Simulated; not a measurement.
## Deformation potentials of Te2Mo (P6_3/mmc) by GW

Does the cheap functional get the change of gap under strain right for Te2Mo (P6_3/mmc)?

Calculated with an electronic-structure code; a semilocal functional, HSE06 and G0W0, plane waves, PAW.

### 1. The starting structure

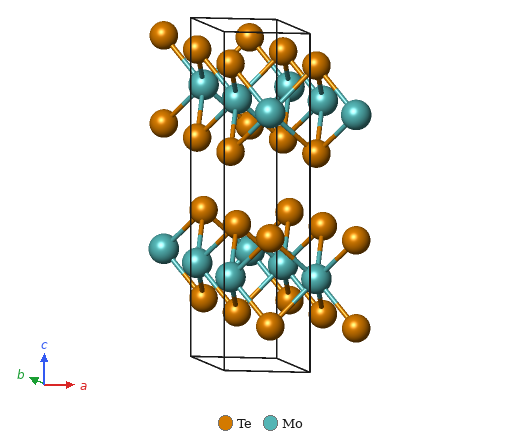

The starting structure, seen slightly off an axis (tellurium orange, molybdenum teal). 2×3×1 cells are drawn.

The cell is from the Crystallography Open Database; the positions were relaxed with PBE. Spin-orbit coupling is left out unless a step names it.

### 2. Unstrained: PBE

This step: DFT, PBE, plane waves, PAW; PAW set soft_1.

Contents of input.yaml:

```yaml
crystal:
  lattice:
    - [3.5182, 0.0, 0.0]
    - [-1.7591, 3.0468505756, 0.0]
    - [0.0, 0.0, 13.9736]
  atoms:
    - { symbol: Te, position: [0.3333333333, 0.6666666667, 0.6200748717] }
    - { symbol: Te, position: [0.6666666667, 0.3333333333, 0.1200748717] }
    - { symbol: Te, position: [0.3333333333, 0.6666666667, 0.8799251283] }
    - { symbol: Te, position: [0.6666666667, 0.3333333333, 0.3799251283] }
    - { symbol: Mo, position: [0.3333333333, 0.6666666667, 0.25] }
    - { symbol: Mo, position: [0.6666666667, 0.3333333333, 0.75] }
kpoints:
  mp_grid: { grid: [12, 12, 2] }
  band_path:
    path:
      - [0.0, 0.0, 0.0]
      - [0.5, 0.0, 0.0]
      - [0.33333333, 0.33333333, 0.0]
      - [0.0, 0.0, 0.5]
      - [0.5, 0.0, 0.5]
      - [0.33333333, 0.33333333, 0.5]
      - [0.199999998, 0.199999998, 0.0]
    npoints: 1
hamiltonian:
  xc: pbe
  pseudopotentials: { kind: paw, paw: { folder: soft_1 } }
scf:
  occupations: { method: fermi_dirac, width: 0.02 }
  n_extra_bands: 6
output:
  eigenvalues: true
```

Started as:

```
> dft run input.yaml --threads 4 --pin off --max-ram 138240MiB --backend cuda --events-out ev --progress --plain --runs-dir out --devices 1 --max-vram 26GiB
```

Numbers of over 12 decimals in the logs are rounded to 6 here.

The log of the run:

```text
scf.n_extra_bands = 6 over 46 filled bands (N_el = 92.0): the run solves 52 bands
GPUs: using 1 of 1 available (devices: 1).
Engine: dft, x86_64-unknown-linux-gnu
Pseudopotentials: kind: paw
Pseudopotential: Te, paw, valence charge 16, recommended cutoff 420 eV (normal), soft_1/Te.paw
Pseudopotential: Mo, paw, valence charge 14, recommended cutoff 420 eV (normal), soft_1/Mo.paw
Functional definition: PBE
  parameter kappa = 0.804
  parameter beta = 0.066725
  exchange = pbe_x(kappa = kappa, mu = beta*pi^2/3)
  correlation = pbe_c(beta = beta)
device memory: the entry about to start is reckoned to put 4.5 GiB on a device that reports 63.9 GiB free (of which the cap on the GPU budget leaves the run 26.0 GiB)
GPU FFT provider: cuFFT
GPU libraries: cuBLAS 13.8.2, cuFFT 12.4.0, cuSOLVER 12.3.4
Crystal: 6 atoms, lattice volume = 149.789 Å³
Basis set: ecut = 420 eV, 2909 PW (Γ)
Bands: 52, of which v1, the nominal top of the filled ones, is band 46 counted from 1 (45 counted from 0)
Symmetry: 24 space group operations
Space group: P63/mmc (ITA 194), of the structure as read, at distance tolerance 5.3e-5 Å
k-points: 38 of 288
Non-local potential: Te, projectors of the file, l = 0: 2, l = 1: 2, l = 2: 2, l = 3: 1
Non-local potential: Mo, projectors of the file, l = 0: 3, l = 1: 2, l = 2: 2, l = 3: 1
PAW form: soft (Blöchl's): semilocal exchange-correlation on the pseudo side does not see the compensation charge
PAW one-centre angular grid: Te, 590 points (default); XC on 64 Gauss nodes
PAW one-centre angular grid: Mo, 590 points (default); XC on 64 Gauss nodes
Initial density: superposition of atomic densities (chi_scale 0.1, normalization cell, long waves kept (reshape's long-wave potential 0.01 eV rms))
Initial wavefunctions: pseudopotential atomic-orbital guess
GPU buffer pool allocated for 55296 grid points (all kernels)
GPU transforms: local potential and band sums: pruned to the plane-wave sphere, on 24×24×96
Functional: x = pbe(κ = 0.804, μ = 0.219515), c = pbe(β = 0.066725)
SCF iter   1: F=—  HF=-37835.312506 eV  |F-HF|=—  |Δ(HF+E_count)|=         —  Δρ=5.50e-2  dr2=6.58e0  ethr=3.10e-3  ⟨swp⟩=6.9  Hψ=7715  notcnv=0
preconditioner: auto → Resta (q_TF=auto, 2.515 Å⁻¹)  ε∞=8.0  [insulator: Δε(μ)=0.739 eV  Ē_g=6.856 eV  σ=0.020 eV  W_gap=1.00  n_scr=52 (ndim 8)  ℏωp=18.2 eV  f_vac=0.007  D(μ)=0.00/eV (n_scr^D=0)  ε∞_Penn≈8.0]
SCF iter   2: F=—  HF=-37834.161212 eV  |F-HF|=—  |Δ(HF+E_count)|=    1.15e0  Δρ=2.65e-2  dr2=1.34e0  ethr=3.10e-3  ⟨swp⟩=2.1  Hψ=2912  notcnv=0  defer=19
SCF iter   3: F=—  HF=-37833.857293 eV  |F-HF|=—  |Δ(HF+E_count)|=   3.04e-1  Δρ=5.24e-3  dr2=7.63e-2  ethr=1.46e-3  ⟨swp⟩=2.4  Hψ=2773  notcnv=0  defer=19
SCF iter   4: F=—  HF=-37833.851722 eV  |F-HF|=—  |Δ(HF+E_count)|=   5.57e-3  Δρ=1.66e-3  dr2=7.42e-3  ethr=8.29e-5  ⟨swp⟩=2.8  Hψ=2885  notcnv=0  defer=19
SCF iter   5: F=—  HF=-37833.852003 eV  |F-HF|=—  |Δ(HF+E_count)|=   2.81e-4  Δρ=6.21e-4  dr2=1.28e-3  ethr=8.06e-6  ⟨swp⟩=2.0  Hψ=2849  notcnv=0  defer=19
SCF iter   6: F=—  HF=-37833.852262 eV  |F-HF|=—  |Δ(HF+E_count)|=   2.59e-4  Δρ=2.49e-4  dr2=2.07e-4  ethr=1.39e-6  ⟨swp⟩=2.0  Hψ=2218  notcnv=0  defer=19
SCF iter   7: F=—  HF=-37833.851869 eV  |F-HF|=—  |Δ(HF+E_count)|=   3.94e-4  Δρ=4.55e-5  dr2=4.93e-6  ethr=2.25e-7  ⟨swp⟩=2.0  Hψ=2412  notcnv=0  defer=19
SCF iter   8: F=—  HF=-37833.852299 eV  |F-HF|=—  |Δ(HF+E_count)|=   4.30e-4  Δρ=9.01e-6  dr2=1.40e-7  ethr=5.36e-9  ⟨swp⟩=2.0  Hψ=2641  notcnv=0  defer=19
SCF iter   9: F=-37833.852299 eV  HF=-37833.852299 eV  |F-HF|=8.27e-9  |Δ(HF+E_count)|=   2.45e-7  Δρ=3.32e-6  dr2=2.48e-8  ethr=1.09e-10  ⟨swp⟩=6.8  Hψ=5395  notcnv=0
SCF 1 converged in 9 iterations: F = -37833.852299 eV  dr2 = 2.48e-8
[...]
device memory: the entry about to start is reckoned to put 3.2 GiB on a device that reports 63.9 GiB free (of which the cap on the GPU budget leaves the run 26.0 GiB)
NSCF: frozen V_eff on 7 k-points
SCF converged after 9 iterations
Free energy (F): -37833.852299 eV
Harris-Foulkes:  -37833.852299 eV  (|F-HF|=8.27e-9)
Internal energy: -37833.852299 eV  (E = F + TS)
E sigma→0 (E₀):  -37833.852299 eV
Fermi energy:    12.802391 eV
--- Per-component energies (eV) ---
  E_band       = -1144.756850
  E_kinetic    = 1535.795988
  E_local      = -8762.253818  (includes V_loc(G=0)·N_el)
  E_nonlocal   = 564.907452
  E_hartree    = 4136.335441
  E_xc         = -842.444945
  E_vxc        = -847.575203  (∫ρ·V_xc dr)
  E_paw        = -25112.037421  (= ΣΔE_a)
  E_vpaw       = -1908.308355  (= ΣTr[D̂ρ^β])
  E_aug_tail   = 0.000462  (compensation charges beyond the density's cutoff)
  E_ewald      = -9354.155460
  E_smearing   = -0.000000  (= −TS)
  E_closure    = -0.000000  (closes the sum)
  Σ components = -37833.852299   (vs F -37833.852299, Δ=0.00e0)
--- Band table (eV; the first three rows and the last of 38) ---
  k-point 0: bands = [... 42 lower, 11.4856, 11.4856, 12.1370, 12.4469, 15.3507, 15.3507, 15.4921, 15.4921, ... 2 higher]
  k-point 1: bands = [... 42 lower, 11.4671, 11.4671, 12.3691, 12.3691, 15.3883, 15.3883, 15.3883, 15.3883, ... 2 higher]
  k-point 2: bands = [... 42 lower, 11.4230, 11.4558, 12.3264, 12.3475, 14.9906, 15.1043, 15.1186, 15.2558, ... 2 higher]
  k-point 37: bands = [... 42 lower, 10.4508, 10.4508, 12.2604, 12.2604, 13.4685, 13.4685, 14.0526, 14.0526, ... 2 higher]
```

Wall time 6.4 s (1 × NVIDIA H100 80GB HBM3 (shared by 3 runs) with 4 threads of AMD EPYC 7R13 (Zen 3), shared host); peak memory 0.94 GiB; 5.2 s of CPU time.

Reading the cycles: dr2 is the Hartree energy of the density residual (eV), the measure of convergence; HF is the Harris–Foulkes estimate of the energy, which meets the free energy F at convergence.

This step gave:

- gap: 0.7003 eV
- valence top at: Γ
- conduction bottom at: k = (0.200, 0.200, 0.000)
- least direct gap: 1.050 eV

The gap is indirect, with the least direct gap 0.35 eV higher.

### 3. Unstrained: G0W0

Now the one-shot GW correction: screening in the RPA, then the self-energy of the levels asked for. This step takes PAW set soft_1 files.

This step: G0W0 on PBE, plane waves, PAW; PAW set soft_1.

input.yaml, the sections that differ from step 2:

```yaml
kpoints:
  mp_grid: { grid: [6, 6, 2] }
scf:
  occupations: { method: fixed }
gw:
  n_empty_bands: 563
  ecut_chi: 140
  qp_bands: [v2, c2]
  qp_kpoints: band_edges
  screening: { model: contour_deformation }
# crystal, hamiltonian: as in step 2
# output: removed
```

The log of the run:

```text
GPUs: using 1 of 1 available (devices: 1).
[...]
GPU FFT provider: cuFFT
GPU libraries: cuBLAS 13.8.2, cuFFT 12.4.0, cuSOLVER 12.3.4
Crystal: 6 atoms, lattice volume = 149.789 Å³
Basis set: ecut = 420 eV, 2909 PW (Γ)
Bands: 56, of which v1, the nominal top of the filled ones, is band 46 counted from 1 (45 counted from 0)
Symmetry: 24 space group operations
[...]
k-points: 14 of 72
[...]
GPU buffer pool allocated for 55296 grid points (all kernels)
[...]
SCF iter   1: F=—  HF=-37835.310737 eV  |F-HF|=—  |Δ(HF+E_count)|=         —  Δρ=5.51e-2  dr2=6.61e0  ethr=3.10e-3  ⟨swp⟩=5.0  Hψ=2554  notcnv=0  defer=94
[...]
SCF iter   9: F=-37833.851735 eV  HF=-37833.851735 eV  |F-HF|=1.22e-8  |Δ(HF+E_count)|=   5.44e-7  Δρ=5.09e-6  dr2=3.37e-8  ethr=1.09e-10  ⟨swp⟩=11.3  Hψ=3128  notcnv=0
SCF 1 converged in 9 iterations: F = -37833.851735 eV  dr2 = 3.37e-8
[...]
NSCF: frozen V_eff on 14 k-points
[...]
G₀W₀ screening: q 1/14
[... further progress lines ...]
SCF converged after 9 iterations
Free energy (F): -37833.851735 eV
[...]
Internal energy: -37833.851735 eV  (E = F + TS)
E sigma→0 (E₀):  -37833.851735 eV
Fermi energy:    12.445836 eV
[...]
--- Band table (eV; the first three rows and the last of 14) ---
  k-point 0: bands = [... 42 lower, 11.4849, 11.4849, 12.1368, 12.4458, 15.3504, 15.3504, 15.4918, 15.4918, ... 6 higher]
  k-point 1: bands = [... 42 lower, 11.4664, 11.4664, 12.3682, 12.3682, 15.3881, 15.3881, 15.3881, 15.3881, ... 6 higher]
  k-point 2: bands = [... 42 lower, 11.2455, 11.4625, 12.0070, 12.1632, 14.2425, 14.5195, 14.5311, 14.7901, ... 6 higher]
  k-point 13: bands = [... 42 lower, 10.4505, 10.4505, 12.2617, 12.2617, 13.4676, 13.4676, 14.0523, 14.0523, ... 6 higher]
--- G₀W₀: contour deformation, 7 samples at zero and on the imaginary axis and 1 off it, 72 q-points, 563 empty bands' worth ---
  eigenvalues of the whole cell's RPA ε∞ on this k-mesh (on a slab, of 1 + 4πα/V) = 11.0528, 19.7186, 19.7186; static W/v taken at q = 0 is 0.053819
  bands read: the sum over 609 bands ends inside a degenerate multiplet in 8 slots, whose members it reads at an even weight; the widest, k=1: bands 607 to 610 (counted from 1) at 3/4 each
  gw.qp_kpoints: band_edges: 13 of 14 stored k-points solved, in 1 pass; an edge of the gap read off the rows below is read off those points alone
    valence top: of the k-points left out ik 5 came nearest to being solved in a further pass, in band 46 (counted from 1, as in the quasiparticle table): it holds the edge there only if its correction is more favourable than any solved in that band by at least 0.734 eV; those differ by 0.475 eV
    conduction bottom: of the k-points left out ik 5 came nearest to being solved in a further pass, in band 47 (counted from 1, as in the quasiparticle table): it holds the edge there only if its correction is more favourable than any solved in that band by at least 0.478 eV; those differ by 0.298 eV
    ik  band        ε_KS         Σx   Σc(E_QP)       V_xc       Z   E_QP_lin       E_QP  E_QP is
     0    45     12.1368   -16.2144     1.0391   -14.7063  0.7658    11.6634    11.6678  root
     0    46     12.4458   -18.8228     0.2745   -18.5229  0.7227    12.4204    12.4204  root
     0    47     15.3504   -12.6091    -4.1273   -16.8075  0.7281    15.4216    15.4214  root
     0    48     15.3504   -12.6091    -4.1273   -16.8075  0.7281    15.4216    15.4214  root
     1    45     12.3682   -18.2059     0.4739   -17.6096  0.7321    12.2456    12.2459  root
     1    46     12.3682   -18.2059     0.4739   -17.6096  0.7321    12.2456    12.2459  root
     1    47     15.3881   -12.5849    -4.1546   -16.8011  0.7258    15.4497    15.4496  root
     1    48     15.3881   -12.5849    -4.1546   -16.8011  0.7258    15.4497    15.4496  root
[...]
13    45     12.2617   -18.0275     0.2213   -17.8136  0.7151    12.2691    12.2691  root
    13    46     12.2617   -18.0275     0.2213   -17.8136  0.7151    12.2691    12.2691  root
    13    47     13.4676   -15.3428    -4.0298   -19.6667  0.7059    13.7637    13.7617  root
    13    48     13.4676   -15.3428    -4.0298   -19.6667  0.7059    13.7637    13.7617  root
```

Run time: 45 s. Hardware: 1 × NVIDIA H100 80GB HBM3 (shared by 3 runs) with 4 threads; peak memory 2.3 GiB; 80 s of CPU time.

This step gave:

| Quantity | Value |
| --- | --- |
| bands summed | 609 |
| RPA ε∞ on this mesh (eigenvalues) | 11.05, 19.72, 19.72 |
| plane waves in the screening matrix | 549 |
| q-points in the mesh | 72 |
| G0W0 gap on the mesh | 0.9687 eV |
| k of the valence top | 0.3333, 0.3333, 0 |
| k of the conduction bottom | 0.1667, 0.1667, 0 |
| starting gap on the mesh | 0.8145 eV |
| Z at the valence top | 0.7142 |
| Z at the conduction bottom | 0.7357 |
| least direct G0W0 gap on the computed points | 1.315 eV |

The gap on the mesh goes from 0.81 eV to 0.97 eV, a correction of +0.15 eV, though a band edge has moved to another state. The start differs from the 0.70 eV found before because this mesh misses an edge.

### 4. Unstrained: HSE06

The screened hybrid is the usual rung above semilocal functionals: a quarter of exact exchange, cut off beyond a few ångström.

This step: DFT, HSE06, plane waves, PAW; PAW set soft_1.

input.yaml, as its differences from that of step 3:

```diff
@@ -14,4 +14,14 @@
   mp_grid: { grid: [6, 6, 2] }
+  band_path:
+    path:
+      - [0.0, 0.0, 0.0]
+      - [0.5, 0.0, 0.0]
+      - [0.33333333, 0.33333333, 0.0]
+      - [0.0, 0.0, 0.5]
+      - [0.5, 0.0, 0.5]
+      - [0.33333333, 0.33333333, 0.5]
+      - [0.199999998, 0.199999998, 0.0]
+    npoints: 1
 hamiltonian:
-  xc: pbe
+  xc: hse06
   pseudopotentials: { kind: paw, paw: { folder: soft_1 } }
@@ -19,7 +29,8 @@
   occupations: { method: fixed }
-gw:
-  n_empty_bands: 563
-  ecut_chi: 140
-  qp_bands: [v2, c2]
-  qp_kpoints: band_edges
-  screening: { model: contour_deformation }
+  n_extra_bands: 6
+output:
+  eigenvalues: true
+  write_density: true
+  write_potential: true
+  elf: true
+  volumetric_format: npy
```

The log of the run:

```text
[...]
GPUs: using 1 of 1 available (devices: 1).
[...]
davidson cushion auto → on  (no smearing: the cushion is to keep the highest requested band from converging to the state above it; pin scf.eigensolver.cushion to override)
[...]
GPU FFT provider: cuFFT
GPU libraries: cuBLAS 13.8.2, cuFFT 12.4.0, cuSOLVER 12.3.4
Crystal: 6 atoms, lattice volume = 149.789 Å³
Basis set: ecut = 420 eV, 2909 PW (Γ)
Bands: 52, of which v1, the nominal top of the filled ones, is band 46 counted from 1 (45 counted from 0)
Symmetry: 24 space group operations
[...]
k-points: 14 of 72
[...]
GPU buffer pool allocated for 55296 grid points (all kernels)
[...]
SCF iter   1: F=—  HF=-37835.157245 eV  |F-HF|=—  |Δ(HF+E_count)|=         —  Δρ=5.49e-2  dr2=6.60e0  ethr=1.00e-1  ⟨swp⟩=4.1  Hψ=2004  notcnv=0
[...]
SCF iter   8: F=-37833.855617 eV  HF=-37833.855618 eV  |F-HF|=9.84e-7  |Δ(HF+E_count)|=   1.12e-5  Δρ=2.62e-5  dr2=1.18e-6  ethr=9.53e-8  ⟨swp⟩=3.0  Hψ=1726  notcnv=0
SCF 1 stopped early in 8 iterations: F = -37833.855617 eV  dr2 = 1.18e-6
[...]
GPU FFT provider: cuFFT
GPU libraries: cuBLAS 13.8.2, cuFFT 12.4.0, cuSOLVER 12.3.4
[...]
GPU buffer pool allocated for 55296 grid points (all kernels)
[...]
Exchange kernel: α = 0.2500, screened, ω = 0.2079 Å⁻¹, Wigner–Seitz truncation, v(0) = 1046.0996 eV·Å³, q-mesh 6×6×2, nearest image of the exchange supercell L = 21.11 Å, pair-density grid 15×15×60, without the augmentation charges, whose exchange is taken in its separable form by FFT convolution over the k-point mesh (sized by the pseudopotential files, 24×24×96 at the most), smooth part of the exact exchange by density-matrix convolution in up to 4.83 GiB of GPU memory as planned if the GPU has room (build and FFT work areas not counted)
Frozen-core exchange: fock
SCF iter   1: F=—  HF=-37855.567409 eV  |F-HF|=—  |Δ(HF+E_count)|=         —  Δρ=1.02e-2  dr2=3.49e-1  ethr=1.29e-8  ⟨swp⟩=9.0  Hψ=4612  notcnv=0
[...]
SCF iter   6: F=-37855.529404 eV  HF=-37855.529417 eV  |F-HF|=1.31e-5  |Δ(HF+E_count)|=   1.63e-5  Δρ=6.00e-5  dr2=1.68e-5  ethr=1.29e-8  ⟨swp⟩=3.7  Hψ=2055  notcnv=0
SCF 2 stopped early in 6 iterations: F = -37855.529404 eV  dr2 = 1.68e-5
hybrid outer 1: dexx = +2.179e-2 eV, tail = 1.48e-4 eV
GPU FFT provider: cuFFT
GPU libraries: cuBLAS 13.8.2, cuFFT 12.4.0, cuSOLVER 12.3.4
GPU buffer pool allocated for 55296 grid points (all kernels)
[...]
Frozen-core exchange: fock
SCF iter   1: F=—  HF=-37855.529034 eV  |F-HF|=—  |Δ(HF+E_count)|=         —  Δρ=5.76e-5  dr2=6.62e-6  ethr=8.07e-7  ⟨swp⟩=2.6  Hψ=1625  notcnv=0
[...]
SCF iter   5: F=-37855.529038 eV  HF=-37855.529038 eV  |F-HF|=5.10e-9  |Δ(HF+E_count)|=   2.52e-8  Δρ=1.18e-6  dr2=3.87e-8  ethr=1.62e-10  ⟨swp⟩=3.0  Hψ=1705  notcnv=0
SCF 3 converged in 5 iterations: F = -37855.529038 eV  dr2 = 3.87e-8
hybrid outer 2: dexx = +5.022e-6 eV, tail = 1.54e-7 eV, Δε = 1.31e-3 eV (about 5.87e-5 eV left of the loop's levels)
[...]
hybrid SCF converged: 2 outer / 11 inner (+8 warm-up), last move |dexx| = 5.02e-6 eV, tail = 1.54e-7 eV
Stability not checked: this state was not tested for a lower state beside it, because the functional holds exact exchange (a hybrid, or Hartree-Fock), whose exchange loop this test does not read (fock_operator; see scf.lower_state_search)
Free energy (F): -37855.529038 eV
Frozen-core exchange: fock
[...]
Internal energy: -37855.529038 eV  (E = F + TS)
E sigma→0 (E₀):  -37855.529038 eV
Fermi energy:    12.136394 eV
[...]
--- Band table (eV; the first three rows and the last of 14) ---
  k-point 0: bands = [... 42 lower, 11.0393, 11.0393, 11.6954, 12.1364, 15.6245, 15.6245, 15.7777, 15.7777, ... 2 higher]
  k-point 1: bands = [... 42 lower, 11.0171, 11.0171, 12.0246, 12.0246, 15.6647, 15.6647, 15.6647, 15.6647, ... 2 higher]
  k-point 2: bands = [... 42 lower, 10.7512, 11.0180, 11.6353, 11.7384, 14.4546, 14.7562, 14.7634, 15.0357, ... 2 higher]
  k-point 13: bands = [... 42 lower, 9.8280, 9.8280, 11.9540, 11.9540, 13.5907, 13.5907, 14.2277, 14.2277, ... 2 higher]
```

Run time: 30 s. Hardware: 1 × NVIDIA H100 80GB HBM3 (shared by 3 runs) with 4 threads; peak memory 1.5 GiB.

This step gave:

```yaml
gap: 1.094 eV
valence_top_at: Γ
conduction_bottom_at: k = (0.200, 0.200, 0.000)
least_direct_gap: 1.470 eV
exact_exchange_fraction: 0.25
```

The gap stands +0.39 eV against PBE.

[end of part 1 of 3]

[Paths, hosts, dates, memory and timing lines, banners, echoed tables and standing remarks are left out of the program output.]

[Logs are printed without paths, hosts, clocks, repeated set-up lines and the standing remarks that a program may print on its own settings, such as how far it seeks lower states.]

[Runs of the session that timed out or met a known fault of the program may be left out.]

[Cells called generated may have been cut or substituted from an entry of the Crystallography Open Database or the Materials Project.]

[Hosts, paths, dates, database ids (printed as entryN), source tags and the programs' standing remarks are cut or masked in the printed files.]
